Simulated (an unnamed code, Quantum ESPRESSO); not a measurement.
# Lattice dynamics of BP (F-43m) in two programs, part 3 of 4

How does BP (F-43m) vibrate, and is this structure a minimum?

Quantum ESPRESSO 7.5; DFT LDA, scalar-relativistic, plane waves, PseudoDojo norm-conserving pseudopotentials.

So far, highest frequency (cm⁻¹): step 7 (dispersion) 829. The relaxed cell has a = 4.487 Å (conventional setting).

### 10. Sum rules set otherwise: a sum rule for molecules or wires on a crystal

This rule also removes rotations, which suits molecules and not a crystal; it is tried to see the harm.

dynmat.in

```
&input
   fildyn = 'x.dyn1'
   asr = 'zero-dim'
   fileig = 'dynmat.eig'
   lperm = .true.
/
```

Command:

```sh
$ dynmat.x -in dynmat.in > dynmat.out
```

Numbers of over 12 decimals in the logs are rounded to 6 here.

The log of the run:

```text
[banner, memory and clock lines left out]
Program DYNMAT v.7.5

     Reading Dynamical Matrix from file x.dyn1
     ...Force constants read
     ...epsilon and Z* read
     Acoustic Sum Rule: || Z*(ASR) - Z*(orig)|| =    1.284727E+00
     Acoustic Sum Rule: ||dyn(ASR) - dyn(orig)||=    1.157854E+00
     A direction for q was not specified:TO-LO splitting will be absent

     Polarizability (A^3 units)
     multiply by 0.261767 for Clausius-Mossotti correction
        15.205210    0.000000   -0.000000
         0.000000   15.205210   -0.000000
        -0.000000   -0.000000   15.205210

     IR activities are in (D/A)^2/amu units

# mode   [cm-1]    [THz]      IR
    1     -0.00   -0.0000    0.0000
    2      0.00    0.0000    0.0000
    3      0.00    0.0000    0.0000
    4      0.00    0.0000    0.0000
    5      0.00    0.0000    0.0000
    6    821.56   24.6296    1.1822

Electronic dielectric permittivity tensor (relative, adimensional)
         9.460565    0.000000   -0.000000
         0.000000    9.460565   -0.000000
        -0.000000   -0.000000    9.460565

 ... with zone-center polar mode contributions
         9.515704   -0.055139   -0.055139
        -0.055139    9.515704    0.055139
        -0.055139    0.055139    9.515704
```

The run ended normally, but on settings that are not sound.

The fault: a sum rule for molecules or wires on a crystal; 2 optical modes are projected out to zero frequency, as if they were rotations, and the static dielectric tensor is spoilt.

For a crystal the rule has to be 'simple' or 'crystal'.

Zone-centre frequencies as printed; negative means imaginary. Modes:

```
mode  frequency (cm⁻¹)
   1                 0
   2                 0
   3                 0
   4                 0
   5                 0
   6             821.6
```

### 11. The LO-TO splitting (1 0 0)

A longitudinal polar mode sets up a macroscopic field that stiffens it; the term hangs on the direction from which q goes to zero.

dynmat.in

```
&input
   fildyn = 'x.dyn1'
   asr = 'simple'
   fileig = 'dynmat.eig'
   q(1) = 1.0
   q(2) = 0.0
   q(3) = 0.0
/
```

Command:

```sh
$ dynmat.x -in dynmat.in > dynmat.out
```

The log of the run:

```text
[banner, memory and clock lines left out]
Program DYNMAT v.7.5

     Reading Dynamical Matrix from file x.dyn1
     ...Force constants read
     ...epsilon and Z* read

     Polarizability (A^3 units)
     multiply by 0.261767 for Clausius-Mossotti correction
        15.205210    0.000000   -0.000000
         0.000000   15.205210   -0.000000
        -0.000000   -0.000000   15.205210

     IR activities are in (D/A)^2/amu units

# mode   [cm-1]    [THz]      IR
    1     -0.00   -0.0000    0.0000
    2      0.00    0.0000    0.0000
    3      0.00    0.0000    0.0000
    4    821.56   24.6297    1.1822
    5    821.56   24.6297    1.1822
    6    828.71   24.8440    1.1822
```

Read from the output:

- highest mode moved by the LO-TO term: 828.7 cm⁻¹

Zone-centre frequencies as printed; negative means imaginary. Modes:

```
mode  frequency (cm⁻¹)
   1                 0
   2                 0
   3                 0
   4             821.6
   5             821.6
   6             828.7
```

The field moves one mode, from 822 to 829 cm⁻¹; the others stay.

### 12. The dispersion under another sum rule (asr all)

The sum rule corrects the force constants themselves, so it can shift branches at any wavevector, low ones most.

matdyn.in

```
&input
   asr = 'all'
   flfrc = 'x.fc'
   flfrq = 'x.freq'
   flvec = 'x.modes'
   q_in_band_form = .true.
   q_in_cryst_coord = .true.
/
8
  0.0000000   0.0000000   0.0000000   8  ! GAMMA
  0.0000000   0.5000000   0.5000000   8  ! X
 -0.0000000   0.6250000   0.3750000   1  ! U
 -0.3750000   0.3750000  -0.0000000   8  ! K
  0.0000000   0.0000000   0.0000000   8  ! GAMMA
 -0.0000000   0.5000000  -0.0000000   8  ! L
 -0.2500000   0.5000000   0.2500000   8  ! W
  0.0000000   0.5000000   0.5000000   1  ! X
```

Command:

```sh
$ matdyn.x -in matdyn.in > matdyn.out
```

The log of the run:

```text
[banner, memory and clock lines left out]
Program MATDYN v.7.5

 mass for atomic type   1 not given; uses mass from file x.fc
 mass for atomic type   2 not given; uses mass from file x.fc

     WARNING: To use asr = 'all' for infrared-active solids, i.e., solids with nonzero
     Born effective charge, one must set read_lr = .true. in the matdyn.x input. Also,
     the flfrc file must have been constructed with write_lr = .true. in the q2r.x input.
     If the system is infrared inactive and you have nonzero Born effective charge due to
     numerical noise, you can ignore this warning.

 Norm of the difference between old and new effective charges:    1.855e-17

 Huang before:    1   1   1   2,   residual stress:   2.387e-13
 Huang before:    1   1   1   3,   residual stress:   6.402e-13
 Huang before:    1   1   2   2,   residual stress:  -7.699e-13
 Huang before:    1   1   2   3,   residual stress:  -2.34732e-11
 Huang before:    1   1   3   3,   residual stress:  -1.4421e-12
 Huang before:    1   2   1   3,   residual stress:   1.855e-13
 Huang before:    1   2   2   2,   residual stress:  -1.4616e-12
 Huang before:    1   2   2   3,   residual stress:   4.97e-14
 Huang before:    1   2   3   3,   residual stress:  -2.41887e-11
 Huang before:    1   3   2   2,   residual stress:  -2.34924e-11
 Huang before:    1   3   2   3,   residual stress:   3.03e-14
 Huang before:    1   3   3   3,   residual stress:  -6.693e-13
 Huang before:    2   2   2   3,   residual stress:  -6.72e-13
 Huang before:    2   2   3   3,   residual stress:   1.4197e-12
 Huang before:    2   3   3   3,   residual stress:   6.779e-13

 Norm of the difference between old and new force-constants:   1.02258e-07

   You are using asr="all", please consider citing C. Lin, S. Ponc\'e and N. Marzari, npj Comput Mater 8, 236 (2022).
```

At the labelled points the branches move by no more than 0.1 cm⁻¹. The log warns that this rule wants the long-range part of the force constants stored apart (write_lr, read_lr) in a polar crystal, which was not done.

### 13. A changed mass

Force constants don't depend on the masses, so an isotope effect costs no new response.

matdyn.in

```
&input
   asr = 'simple'
   flfrc = 'x.fc'
   flfrq = 'x.freq'
   flvec = 'x.modes'
   q_in_band_form = .true.
   q_in_cryst_coord = .true.
   amass(1) = 21.62
   amass(2) = 30.974
/
8
  0.0000000   0.0000000   0.0000000   8  ! GAMMA
  0.0000000   0.5000000   0.5000000   8  ! X
 -0.0000000   0.6250000   0.3750000   1  ! U
 -0.3750000   0.3750000  -0.0000000   8  ! K
  0.0000000   0.0000000   0.0000000   8  ! GAMMA
 -0.0000000   0.5000000  -0.0000000   8  ! L
 -0.2500000   0.5000000   0.2500000   8  ! W
  0.0000000   0.5000000   0.5000000   1  ! X
```

Command:

```sh
$ matdyn.x -in matdyn.in > matdyn.out
```

The log of the run:

```text
[banner, memory and clock lines left out]
Program MATDYN v.7.5
```

Matdyn.x, sum rule simple. The phonon branches at the labelled points (cm⁻¹):

```
    point  branch 1  branch 2  branch 3  branch 4  branch 5  branch 6
        Γ         0         0         0       652       652       657
        X       283       283       537       569       569       569
        U       281       380       469       499       572       611
jump to K       281       380       469       499       572       611
        Γ         0         0         0       652       652       657
        L       200       200       516       551       617       617
        W       351       373       444       484       579       599
        X       283       283       537       569       569       569
```

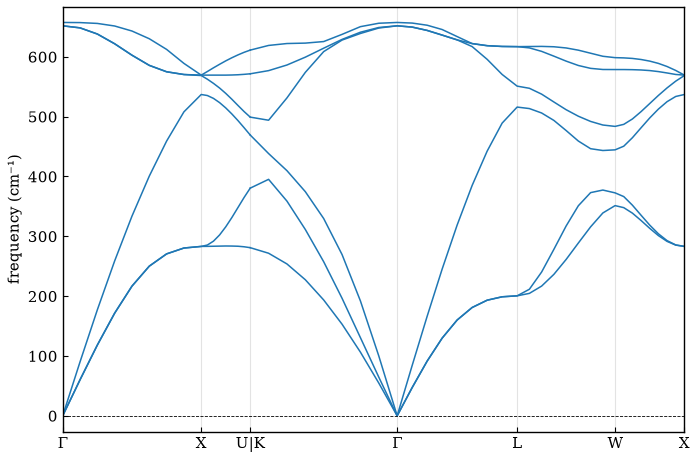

Phonon branches along the path.

The top of the path falls from 829 to 657 cm⁻¹, a ratio of 0.79; a mode of that atom alone would give 0.71.

(Continued in part 4 of 4.)

[Host names and launcher messages were left out of these logs when they were recorded.]

[Logs are printed without paths, hosts, clocks, repeated set-up lines and the standing remarks that a program may print on its own settings, such as how far it seeks lower states.]

[Hosts, paths, dates, database ids (printed as entryN), source tags and the programs' standing remarks are cut or masked in the printed files.]
